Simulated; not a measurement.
# AlGaN2: a two-dimensional strain map, part 2 of 3

The task, for AlGaN2: strain the cell in the xy plane and along z independently.

DFT LDA, scalar-relativistic, plane waves, PAW. The steps go on from the part before.

### Step 12. At p = -0.030, q = -0.015

input.yaml

```yaml
crystal:
  lattice:
    - [3.0466507372, 0.0, 0.0]
    - [0.0, 3.0466507372, 0.0]
    - [0.0, 0.0, 4.3574803709]
  atoms:
    - { symbol: Al, position: [0.5, 0.5, 0.5] }
    - { symbol: Ga, position: [0.0, 0.0, 0.0] }
    - { symbol: "N", position: [0.5, 0.0, 0.73826481] }
    - { symbol: "N", position: [0.0, 0.5, 0.26173519] }
basis:
  ecutwfc: 420
kpoints:
  mp_grid: { grid: [8, 8, 6] }
hamiltonian:
  xc: lda
scf:
  occupations: { method: gaussian, width: 0.05 }
output:
  forces: true
  stress: true
  eigenvalues: true
```

Run with:

```console
$ dft run input.yaml --threads 1 --pin off --max-ram 2560MiB --backend cpu --events-out ev --progress --plain --runs-dir out
```

The log of the run, cut to the lines that bear on the results:

```text
[...]
SCF converged after 6 iterations
Free energy (F): -4971.813830 eV
[...]
E sigma→0 (E₀):  -4971.813830 eV
Fermi energy:    10.735958 eV
[...]
--- Forces (eV/Å), atoms counted from 1 ---
  atom   1  Al    -0.00000000     0.00000000     0.00000000
  atom   2  Ga    -0.00000000     0.00000000     0.00000000
  atom   3  N      0.00000000     0.00000000     0.23507564
  atom   4  N      0.00000000     0.00000000    -0.23507564
[...]
--- Stress (GPa, compression-positive) ---
       12.413977       0.000000      -0.000000
        0.000000      12.413977       0.000000
       -0.000000       0.000000       9.955471
  P = ⅓ Tr σ = 11.5945 GPa (115.945 kbar)
--- Band table (eV; the first three rows and the last of 60) ---
  k-point 0: bands = ["-6.8296", "-5.1990", "-4.0441", "-4.0441", "-4.0011", "-3.7977", "-2.5988", "3.1300", "6.6640", "6.6640", "8.7683", "9.1269", "9.1269", "12.5311", "12.7573", "17.1548", "20.7807"]
[...]
```

Run time: 14 s. Hardware: 1 thread of Intel Xeon at 2.50GHz (Skylake/Cascade Lake), shared host; peak memory 0.35 GiB.

### Step 13. p = -0.030, q = 0.015

Edit input.yaml of step 12 so:

```diff
@@ -4,3 +4,3 @@
     - [0.0, 3.0466507372, 0.0]
-    - [0.0, 0.0, 4.3574803709]
+    - [0.0, 0.0, 4.4901955091]
   atoms:
```

Run with:

```console
$ dft run input.yaml --threads 1 --pin off --max-ram 2560MiB --backend cpu --events-out ev --progress --plain --runs-dir out
```

The log of the run, cut to the lines that bear on the results:

```text
Warning: RAYON_NUM_THREADS=1 ignored (pool sized by the plan → 1); use --threads N
[...]
[... 5 set-up lines as earlier in the session ...]
[...]
Crystal: 4 atoms, lattice volume = 41.678 Å³
[...]
  atom   4  N      0.00000000     0.00000000    -0.29513967
[...]
--- Stress (GPa, compression-positive) ---
        6.689060       0.000000      -0.000000
        0.000000       6.689060       0.000000
       -0.000000       0.000000      -0.305594
  P = ⅓ Tr σ = 4.3575 GPa (43.575 kbar)
--- Band table (eV; the first three rows and the last of 60) ---
  k-point 0: bands = ["-7.0055", "-5.5216", "-4.4413", "-4.4413", "-4.4032", "-4.2298", "-3.1026", "2.6133", "6.4957", "6.4957", "8.2894", "8.7633", "8.7633", "11.8853", "12.4391", "16.9047", "20.1179"]
[...]
```

Wall time 11 s (1 thread of Intel Xeon at 2.50GHz (Skylake/Cascade Lake), shared host); peak memory 0.35 GiB.

### Step 14. At p = -0.015, q = -0.030

Edit input.yaml of step 13 so:

```diff
@@ -2,5 +2,5 @@
   lattice:
-    - [3.0466507372, 0.0, 0.0]
-    - [0.0, 3.0466507372, 0.0]
-    - [0.0, 0.0, 4.4901955091]
+    - [3.093763893, 0.0, 0.0]
+    - [0.0, 3.093763893, 0.0]
+    - [0.0, 0.0, 4.2911228018]
   atoms:
```

Run with:

```console
$ dft run input.yaml --threads 1 --pin off --max-ram 2560MiB --backend cpu --events-out ev --progress --plain --runs-dir out
```

The log of the run, cut to the lines that bear on the results:

```text
Warning: RAYON_NUM_THREADS=1 ignored (pool sized by the plan → 1); use --threads N
[...]
[... 5 set-up lines as earlier in the session ...]
[...]
Crystal: 4 atoms, lattice volume = 41.072 Å³
[...]
  atom   4  N      0.00000000     0.00000000    -0.16817167
[...]
--- Stress (GPa, compression-positive) ---
        7.273745       0.000000      -0.000000
        0.000000       7.273745       0.000000
       -0.000000       0.000000       8.763723
  P = ⅓ Tr σ = 7.7704 GPa (77.704 kbar)
--- Band table (eV; the first three rows and the last of 60) ---
  k-point 0: bands = ["-6.9221", "-5.3484", "-4.2555", "-4.2555", "-4.2083", "-4.0102", "-2.6837", "3.2004", "6.3209", "6.3209", "8.6524", "8.8720", "8.8720", "12.2026", "12.4129", "16.5148", "20.4639"]
[...]
```

Wall time 13 s (1 thread of Intel Xeon at 2.50GHz (Skylake/Cascade Lake), shared host); peak memory 0.36 GiB.

### Step 15. Point p = -0.015, q = 0.000

Edit input.yaml of step 14 so:

```diff
@@ -4,3 +4,3 @@
     - [0.0, 3.093763893, 0.0]
-    - [0.0, 0.0, 4.2911228018]
+    - [0.0, 0.0, 4.42383794]
   atoms:
```

Run with:

```console
$ dft run input.yaml --threads 1 --pin off --max-ram 2560MiB --backend cpu --events-out ev --progress --plain --runs-dir out
```

The log of the run, cut to the lines that bear on the results:

```text
[...]
SCF converged after 6 iterations
Free energy (F): -4971.886126 eV
[...]
E sigma→0 (E₀):  -4971.886126 eV
Fermi energy:    10.030065 eV
[...]
--- Forces (eV/Å), atoms counted from 1 ---
  atom   1  Al    -0.00000000     0.00000000     0.00000000
  atom   2  Ga    -0.00000000     0.00000000     0.00000000
  atom   3  N      0.00000000     0.00000000     0.23171838
  atom   4  N      0.00000000     0.00000000    -0.23171838
[...]
--- Stress (GPa, compression-positive) ---
        1.799792       0.000000      -0.000000
        0.000000       1.799792       0.000000
       -0.000000       0.000000      -0.557165
  P = ⅓ Tr σ = 1.0141 GPa (10.141 kbar)
--- Band table (eV; the first three rows and the last of 60) ---
  k-point 0: bands = ["-7.1017", "-5.6750", "-4.6536", "-4.6536", "-4.6106", "-4.4408", "-3.1924", "2.6741", "6.1489", "6.1489", "8.1763", "8.5001", "8.5001", "11.5595", "12.0812", "16.2681", "19.7863"]
[...]
```

Wall time 12 s (1 thread of Intel Xeon at 2.50GHz (Skylake/Cascade Lake), shared host); peak memory 0.36 GiB.

### Step 16. p = -0.015, q = 0.030

Edit input.yaml of step 15 so:

```diff
@@ -4,3 +4,3 @@
     - [0.0, 3.093763893, 0.0]
-    - [0.0, 0.0, 4.42383794]
+    - [0.0, 0.0, 4.5565530782]
   atoms:
```

Run with:

```console
$ dft run input.yaml --threads 1 --pin off --max-ram 2560MiB --backend cpu --events-out ev --progress --plain --runs-dir out
```

The log of the run, cut to the lines that bear on the results:

```text
Warning: RAYON_NUM_THREADS=1 ignored (pool sized by the plan → 1); use --threads N
[...]
[... 5 set-up lines as earlier in the session ...]
[...]
Crystal: 4 atoms, lattice volume = 43.612 Å³
[...]
  atom   4  N      0.00000000     0.00000000    -0.27843329
[...]
--- Stress (GPa, compression-positive) ---
       -2.613090       0.000000      -0.000000
        0.000000      -2.613090       0.000000
       -0.000000       0.000000      -9.511743
  P = ⅓ Tr σ = -4.9126 GPa (-49.126 kbar)
--- Band table (eV; the first three rows and the last of 60) ---
  k-point 0: bands = ["-7.2680", "-5.9867", "-5.0373", "-5.0373", "-4.9987", "-4.8564", "-3.6662", "2.1848", "5.9914", "5.9914", "7.7199", "8.1591", "8.1591", "10.9450", "11.7796", "16.0269", "19.1549"]
[...]
```

Wall time 11 s (1 thread of Intel Xeon at 2.50GHz (Skylake/Cascade Lake), shared host); peak memory 0.36 GiB.

### Step 17. Point p = 0.000, q = -0.015

Edit input.yaml of step 16 so:

```diff
@@ -2,5 +2,5 @@
   lattice:
-    - [3.093763893, 0.0, 0.0]
-    - [0.0, 3.093763893, 0.0]
-    - [0.0, 0.0, 4.5565530782]
+    - [3.1408770487, 0.0, 0.0]
+    - [0.0, 3.1408770487, 0.0]
+    - [0.0, 0.0, 4.3574803709]
   atoms:
@@ -22 +22,5 @@
   eigenvalues: true
+  write_density: true
+  write_potential: true
+  elf: true
+  volumetric_format: npy
```

Run with:

```console
$ dft run input.yaml --threads 1 --pin off --max-ram 2560MiB --backend cpu --events-out ev --progress --plain --runs-dir out
```

The log of the run, cut to the lines that bear on the results:

```text
[...]
SCF converged after 6 iterations
Free energy (F): -4971.885448 eV
[...]
E sigma→0 (E₀):  -4971.885448 eV
Fermi energy:    9.753496 eV
[...]
--- Forces (eV/Å), atoms counted from 1 ---
  atom   1  Al    -0.00000000     0.00000000     0.00000000
  atom   2  Ga    -0.00000000     0.00000000     0.00000000
  atom   3  N      0.00000000    -0.00000000     0.16956835
  atom   4  N      0.00000000     0.00000000    -0.16956835
[...]
--- Stress (GPa, compression-positive) ---
       -2.683189       0.000000       0.000000
        0.000000      -2.683189       0.000000
        0.000000       0.000000      -0.993427
  P = ⅓ Tr σ = -2.1199 GPa (-21.199 kbar)
--- Band table (eV; the first three rows and the last of 60) ---
  k-point 0: bands = ["-7.1888", "-5.8213", "-4.8564", "-4.8564", "-4.8108", "-4.6434", "-3.2750", "2.7444", "5.8243", "5.8243", "8.0701", "8.2595", "8.2595", "11.2469", "11.7584", "15.6517", "19.4873"]
[...]
```

It took 16 s on 1 thread of Intel Xeon at 2.50GHz (Skylake/Cascade Lake), shared host; peak memory 0.37 GiB.

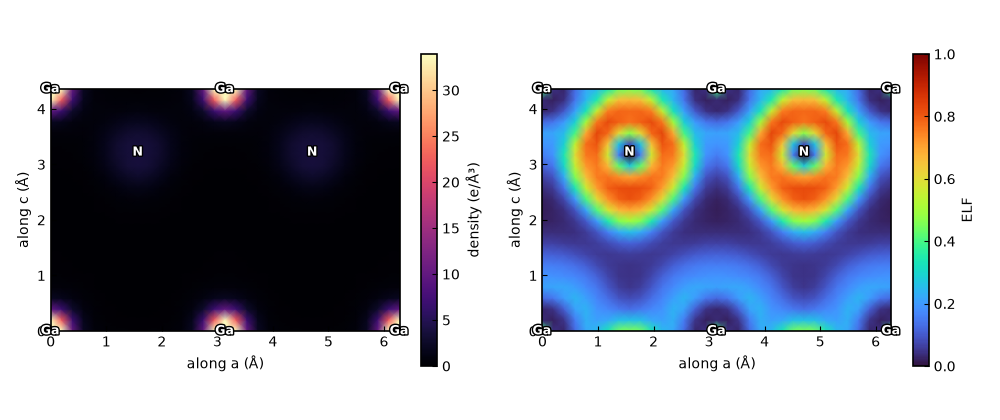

Density (left) and ELF (right) in a lattice plane of the grid's cell (edges 3.14 and 4.36 Å, at 0.000 of the third edge), which holds Ga and N. Only atoms in the plane are labelled; the density scale stops at 33.94 e/Å³. Both are smooth fields of the valence electrons: close to the nuclei they are not physical.

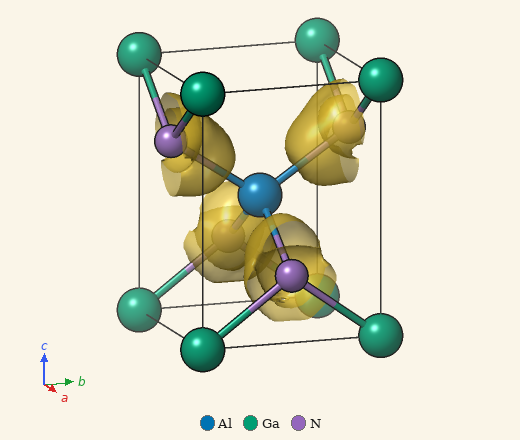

Surface of ELF = 0.77, drawn in one cell.

Outside the cores ELF peaks at 0.90 on the N–Al line, 0.7 Å from N; 0.83 in the shell around N, 0.7 Å from N.

### Step 18. p = 0.000, q = 0.015

Edit input.yaml of step 17 so:

```diff
@@ -4,3 +4,3 @@
     - [0.0, 3.1408770487, 0.0]
-    - [0.0, 0.0, 4.3574803709]
+    - [0.0, 0.0, 4.4901955091]
   atoms:
@@ -22,5 +22 @@
   eigenvalues: true
-  write_density: true
-  write_potential: true
-  elf: true
-  volumetric_format: npy
```

Run with:

```console
$ dft run input.yaml --threads 1 --pin off --max-ram 2560MiB --backend cpu --events-out ev --progress --plain --runs-dir out
```

The log of the run, cut to the lines that bear on the results:

```text
Warning: RAYON_NUM_THREADS=1 ignored (pool sized by the plan → 1); use --threads N
[...]
[... 5 set-up lines as earlier in the session ...]
[...]
Crystal: 4 atoms, lattice volume = 44.296 Å³
[...]
  atom   4  N      0.00000000     0.00000000    -0.21969686
[...]
--- Stress (GPa, compression-positive) ---
       -6.885099       0.000000      -0.000000
        0.000000      -6.885099       0.000000
       -0.000000       0.000000      -9.143902
  P = ⅓ Tr σ = -7.6380 GPa (-76.380 kbar)
--- Band table (eV; the first three rows and the last of 60) ---
  k-point 0: bands = ["-7.3587", "-6.1368", "-5.2405", "-5.2405", "-5.1987", "-5.0573", "-3.7530", "2.2460", "5.6631", "5.6631", "7.6174", "7.9109", "7.9109", "10.6359", "11.4439", "15.4148", "18.8423"]
[...]
```

It took 11 s on 1 thread of Intel Xeon at 2.50GHz (Skylake/Cascade Lake), shared host; peak memory 0.36 GiB.

### Step 19. Point p = 0.015, q = -0.030

Edit input.yaml of step 18 so:

```diff
@@ -2,5 +2,5 @@
   lattice:
-    - [3.1408770487, 0.0, 0.0]
-    - [0.0, 3.1408770487, 0.0]
-    - [0.0, 0.0, 4.4901955091]
+    - [3.1879902044, 0.0, 0.0]
+    - [0.0, 3.1879902044, 0.0]
+    - [0.0, 0.0, 4.2911228018]
   atoms:
@@ -22 +22,5 @@
   eigenvalues: true
+  write_density: true
+  write_potential: true
+  elf: true
+  volumetric_format: npy
```

Run with:

```console
$ dft run input.yaml --threads 1 --pin off --max-ram 2560MiB --backend cpu --events-out ev --progress --plain --runs-dir out
```

The log of the run, cut to the lines that bear on the results:

```text
[...]
SCF converged after 6 iterations
Free energy (F): -4971.852201 eV
[...]
E sigma→0 (E₀):  -4971.852201 eV
Fermi energy:    9.493362 eV
[...]
--- Forces (eV/Å), atoms counted from 1 ---
  atom   1  Al    -0.00000000     0.00000000     0.00000000
  atom   2  Ga    -0.00000000     0.00000000     0.00000000
  atom   3  N      0.00000000     0.00000000     0.10937428
  atom   4  N      0.00000000     0.00000000    -0.10937428
[...]
--- Stress (GPa, compression-positive) ---
       -6.821337       0.000000      -0.000000
        0.000000      -6.821337       0.000000
       -0.000000       0.000000      -1.571078
  P = ⅓ Tr σ = -5.0713 GPa (-50.713 kbar)
--- Band table (eV; the first three rows and the last of 60) ---
  k-point 0: bands = ["-7.2671", "-5.9605", "-5.0498", "-5.0498", "-5.0035", "-4.8374", "-3.3508", "2.8242", "5.5220", "5.5220", "7.9713", "8.0383", "8.0383", "10.9478", "11.4698", "15.0551", "19.2197"]
[...]
```

Wall time 12 s (1 thread of Intel Xeon at 2.50GHz (Skylake/Cascade Lake), shared host); peak memory 0.36 GiB.

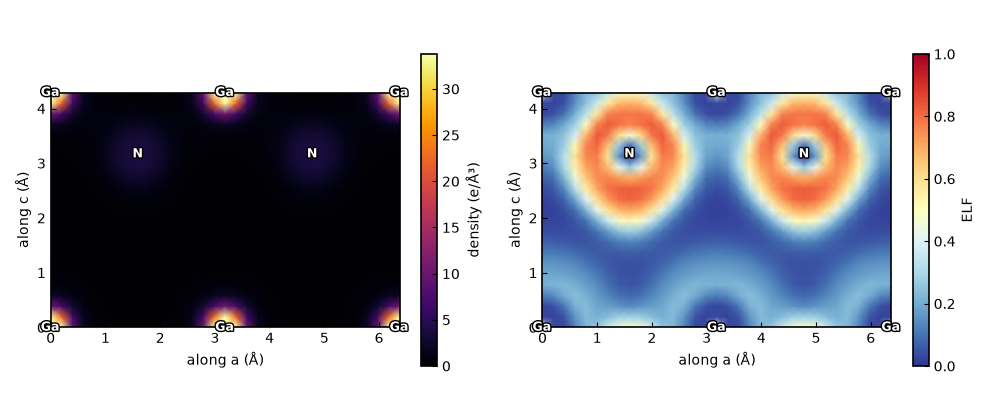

Density (left) and ELF (right) in a lattice plane of the grid's cell (edges 3.19 and 4.29 Å, at 0.000 of the third edge), which holds Ga and N. Only atoms in the plane are labelled; the density scale stops at 33.78 e/Å³. Both are smooth fields of the valence electrons: close to the nuclei they are not physical.

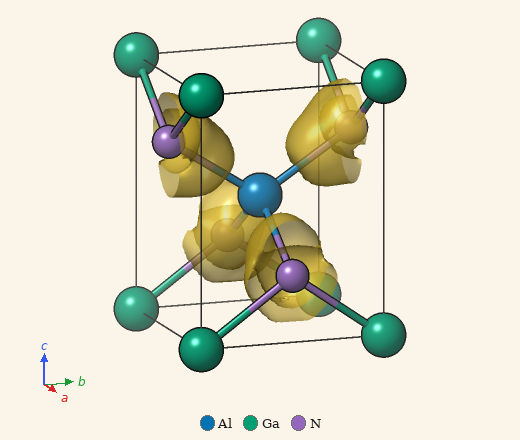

Surface of ELF = 0.77, drawn in one cell.

Maxima of ELF outside the ion cores: 0.90 on the N–Al line, 0.7 Å from N; 0.83 in the shell around N, 0.7 Å from N.

### Step 20. Point p = 0.015, q = 0.000

Edit input.yaml of step 19 so:

```diff
@@ -4,3 +4,3 @@
     - [0.0, 3.1879902044, 0.0]
-    - [0.0, 0.0, 4.2911228018]
+    - [0.0, 0.0, 4.42383794]
   atoms:
@@ -22,5 +22 @@
   eigenvalues: true
-  write_density: true
-  write_potential: true
-  elf: true
-  volumetric_format: npy
```

Run with:

```console
$ dft run input.yaml --threads 1 --pin off --max-ram 2560MiB --backend cpu --events-out ev --progress --plain --runs-dir out
```

The log of the run, cut to the lines that bear on the results:

```text
Warning: RAYON_NUM_THREADS=1 ignored (pool sized by the plan → 1); use --threads N
[...]
[... 5 set-up lines as earlier in the session ...]
[...]
Crystal: 4 atoms, lattice volume = 44.961 Å³
[...]
  atom   4  N      0.00000000     0.00000000    -0.16207022
[...]
--- Stress (GPa, compression-positive) ---
      -10.803440       0.000000      -0.000000
        0.000000     -10.803440       0.000000
       -0.000000       0.000000      -8.966254
  P = ⅓ Tr σ = -10.1910 GPa (-101.910 kbar)
--- Band table (eV; the first three rows and the last of 60) ---
  k-point 0: bands = ["-7.4410", "-6.2803", "-5.4352", "-5.4352", "-5.3920", "-5.2504", "-3.8330", "2.3154", "5.3571", "5.3571", "7.5189", "7.6811", "7.6811", "10.3384", "11.1406", "14.8222", "18.5595"]
[...]
```

It took 12 s on 1 thread of Intel Xeon at 2.50GHz (Skylake/Cascade Lake), shared host; peak memory 0.36 GiB.

### Step 21. Point p = 0.015, q = 0.030

Edit input.yaml of step 20 so:

```diff
@@ -4,3 +4,3 @@
     - [0.0, 3.1879902044, 0.0]
-    - [0.0, 0.0, 4.42383794]
+    - [0.0, 0.0, 4.5565530782]
   atoms:
```

Run with:

```console
$ dft run input.yaml --threads 1 --pin off --max-ram 2560MiB --backend cpu --events-out ev --progress --plain --runs-dir out
```

The log of the run, cut to the lines that bear on the results:

```text
[...]
SCF converged after 6 iterations
Free energy (F): -4971.702065 eV
[...]
E sigma→0 (E₀):  -4971.702065 eV
Fermi energy:    8.555769 eV
[...]
--- Forces (eV/Å), atoms counted from 1 ---
  atom   1  Al    -0.00000000     0.00000000     0.00000000
  atom   2  Ga    -0.00000000     0.00000000     0.00000000
  atom   3  N      0.00000000     0.00000000     0.20097481
  atom   4  N      0.00000000     0.00000000    -0.20097481
[...]
--- Stress (GPa, compression-positive) ---
      -13.937358       0.000000      -0.000000
        0.000000     -13.937358       0.000000
       -0.000000       0.000000     -16.085627
  P = ⅓ Tr σ = -14.6534 GPa (-146.534 kbar)
--- Band table (eV; the first three rows and the last of 60) ---
  k-point 0: bands = ["-7.6023", "-6.5864", "-5.8058", "-5.8058", "-5.7658", "-5.6482", "-4.2814", "1.8424", "5.2058", "5.2058", "7.0864", "7.3533", "7.3533", "9.7575", "10.8415", "14.5924", "17.9449"]
[...]
```

Run time: 12 s. Hardware: 1 thread of Intel Xeon at 2.50GHz (Skylake/Cascade Lake), shared host; peak memory 0.36 GiB.

[end of part 2 of 3]
